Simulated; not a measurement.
# LiAu (Pm-3m): Grüneisen parameters, part 2 of 2

Aim: how the phonons of LiAu (Pm-3m) shift with volume, and the thermal expansion that follows.

DFT PBEsol, scalar-relativistic, plane waves, PAW; PAW set soft_1.

So far, highest frequency on the path or at a solved wavevector (cm⁻¹): step 2 (phonons on a q mesh) 430; step 4 (phonons at the other volume, volume ratio 0.97) 448.

## (5) Relaxing at another volume, volume ratio 1.03

The volume is scaled by 1.03 and held; symmetry leaves nothing to relax, so this is a single point. The modes can then be followed against volume.

input.yaml reads:

```yaml
crystal:
  lattice:
    - [3.0882127037, 0.0, 0.0]
    - [0.0, 3.0882127037, 0.0]
    - [0.0, 0.0, 3.0882127037]
  atoms:
    - { symbol: Li, position: [0.0, 0.0, 0.0] }
    - { symbol: Au, position: [0.5, 0.5, 0.5] }
kpoints:
  mp_grid: { grid: [16, 16, 16] }
hamiltonian:
  xc: pbesol
  pseudopotentials: { kind: paw, paw: { folder: soft_1 }, xc_functional: pbe }
scf:
  occupations: { method: methfessel_paxton, width: 0.2 }
output:
  forces: true
  stress: true
  eigenvalues: true
```

Run with:

```
dft run input.yaml --threads 4 --pin off --max-ram 10240MiB --backend cpu --events-out ev --progress --plain --runs-dir out
```

Numbers of over 12 decimals in the logs are rounded to 6 here.

The log of the run:

```text
[...]
Crystal: 2 atoms, lattice volume = 29.452 Å³
Basis set: ecut = 420 eV, 587 PW (Γ), exchange–correlation on 48×48×48 points (8 copies of the dense FFT grid, shifted against one another)
Bands: 15, of which v1, the nominal top of the filled ones, is band 11 counted from 1 (10 counted from 0)
Symmetry: 48 space group operations
[...]
k-points: 165 of 4096
[...]
--- Band table (eV; the first three rows and the last of 165) ---
  k-point 0: bands = [... 7 lower, 7.3362, 9.6737, 9.6737, 9.6737, 19.7691, 19.7691, 19.7691, 26.2287]
  k-point 1: bands = [... 7 lower, 7.3756, 9.6332, 9.6332, 9.6769, 19.4124, 19.8822, 19.8822, 26.1388]
  k-point 2: bands = [... 7 lower, 7.5011, 9.5208, 9.5208, 9.6863, 18.5295, 20.2123, 20.2123, 25.8885]
  k-point 164: bands = [... 7 lower, 7.3352, 10.5053, 10.5053, 17.1183, 17.1183, 17.1183, 18.0504, 20.7590]
[key lines of the parts left out:]
SCF converged after 7 iterations
Free energy (F): -13212.834439 eV
Fermi energy:    12.706566 eV
P = ⅓ Tr σ = -1.8507 GPa (-18.507 kbar)
```

Elapsed: 1.5 s, on 4 threads of Intel Xeon Platinum 8488C (Sapphire Rapids), shared host; peak memory 0.39 GiB; 4.6 s of CPU time.

Numbers from this step:

```
pressure        : -1.851 GPa
volume per atom : 14.73 Å³
```

The run ends at a pressure of -1.85 GPa.

## (6) Phonons at the other volume, volume ratio 1.03

The phonons are repeated at this volume on the same k and q meshes.

input.yaml, as its differences from that of step 5:

```diff
@@ -16,4 +16,11 @@
 output:
-  forces: true
-  stress: true
   eigenvalues: true
+phonons:
+  method: dfpt
+  qmesh: [4, 4, 4]
+  temperatures: { t_max: 1000, t_step: 50 }
+  qpath:
+    path:
+      - [[0.0, 0.0, 0.0], [0.0, 0.5, 0.0], [0.5, 0.5, 0.0], [0.0, 0.0, 0.0], [0.5, 0.5, 0.5], [0.0, 0.5, 0.0]]
+      - [[0.5, 0.5, 0.5], [0.5, 0.5, 0.0]]
+    npoints: 10
```

The log of the run:

```text
[...]
Crystal: 2 atoms, lattice volume = 29.452 Å³
Basis set: ecut = 420 eV, 587 PW (Γ), exchange–correlation on 48×48×48 points (8 copies of the dense FFT grid, shifted against one another)
Bands: 15, of which v1, the nominal top of the filled ones, is band 11 counted from 1 (10 counted from 0)
Symmetry: 48 space group operations
k-points: 165 of 4096
[...]
k-point 164: bands = [... 7 lower, 7.3352, 10.5052, 10.5052, 17.1183, 17.1183, 17.1183, 18.0504, 20.7590]
[...]
ASR residual: 1.818e-5 → 0.000e0 eV/Å²; symmetrization residual: 1.822e-7 eV/Å²
  ASR residual per site (eV/Å²): 8.92e-7 1.82e-5
  Γ frequencies (cm⁻¹): 0.00 0.00 0.00 339.67 339.67 339.67
--- Phonons (arbitrary-q DFPT): 10 irreducible q on the 4×4×4 mesh ---
[...]
interpolated dispersion: 62 rows × 6 modes
[...]
[key lines of the parts left out:]
SCF converged after 9 iterations
Free energy (F): -13212.834439 eV
Fermi energy:    12.706558 eV
```

It took 6.6 min on 4 threads; peak memory 2.4 GiB.

Numbers from this step:

| Quantity | Value |
| --- | --- |
| sum-rule residual before enforcement | 1.82e-5 eV/Å² |
| lowest frequency on the path | -9.356 cm⁻¹ |
| highest frequency on the path or at a solved wavevector | 412.3 cm⁻¹ |
| highest optical mode at the zone centre (no LO-TO term) | 339.7 cm⁻¹ |
| lowest optical zone-centre mode | 339.7 cm⁻¹ |
| lowest mode on the q mesh (acoustic modes at Γ apart) | 19.12 cm⁻¹ |

The highest optical mode at the zone centre (no LO-TO term) is 339.7 cm⁻¹, -18.3 cm⁻¹ against the base run.

## (7) Grüneisen parameters

The Grüneisen parameter of a mode is minus the logarithmic change of its frequency with volume, −d ln ω / d ln V; weighted by heat capacity it gives the expansion.

This step gave:

```
bulk modulus : 68.2 GPa
```

Phonon branches along the path, in cm⁻¹:

```csv
point,branch 1,branch 2,branch 3,branch 4,branch 5,branch 6
Γ,0,0,0,358,358,358
X,74,74,88,359,359,430
M,47,47,84,333,382,382
Γ,0,0,0,358,358,358
R,78,78,78,413,413,413
X,74,74,88,359,359,430
jump to R,78,78,78,413,413,413
M,47,47,84,333,382,382
```

The same for volume x 0.97:

```csv
point,branch 1,branch 2,branch 3,branch 4,branch 5,branch 6
Γ,0,0,0,377,377,377
X,78,78,97,377,377,448
M,55,55,87,351,401,401
Γ,0,0,0,377,377,377
R,87,87,87,432,432,432
X,78,78,97,377,377,448
R,87,87,87,432,432,432
M,55,55,87,351,401,401
```

The same for volume x 1.03:

```csv
point,branch 1,branch 2,branch 3,branch 4,branch 5,branch 6
Γ,0,0,0,340,340,340
X,71,71,80,342,342,412
M,40,40,81,315,364,364
Γ,0,0,0,340,340,340
R,70,70,70,396,396,396
X,71,71,80,342,342,412
R,70,70,70,396,396,396
M,40,40,81,315,364,364
```

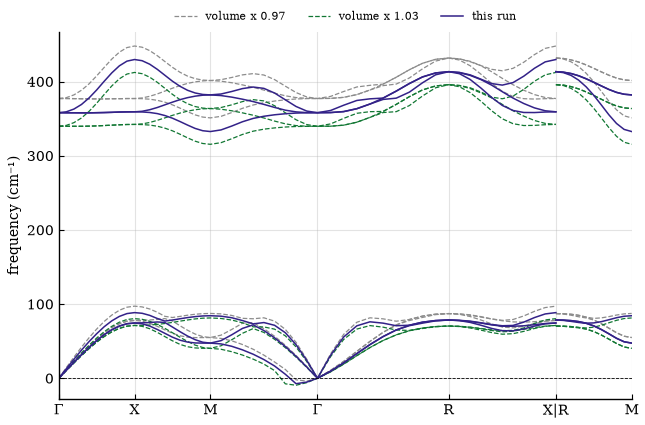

Phonon branches along the path; dashed: volume x 0.97 and volume x 1.03.

## (8) Results

```yaml
bulk_modulus: 68.2 GPa
```

**Reading.** No expansion is given, because modes are imaginary at one volume or more. The highest optical mode at Γ goes from 377 to 340 cm⁻¹ as the cell grows, a Grüneisen parameter of 1.74. Branches are matched by rank, so values near crossings are rough. With no gap, or one that is small against the smearing, the frequencies hang on the k mesh and the smearing, most of all near Kohn anomalies. Spin-orbit coupling is left out, which can matter for the heavy elements here. The PAW files were made for PBE and serve the other functionals too. A phonon run warned that its eigensolver left some bands unconverged in a pass.

[Logs are printed without paths, hosts, clocks, repeated set-up lines and the standing remarks that a program may print on its own settings, such as how far it seeks lower states.]

[Hosts, paths, dates, database ids (printed as entryN), source tags and the programs' standing remarks are cut or masked in the printed files.]
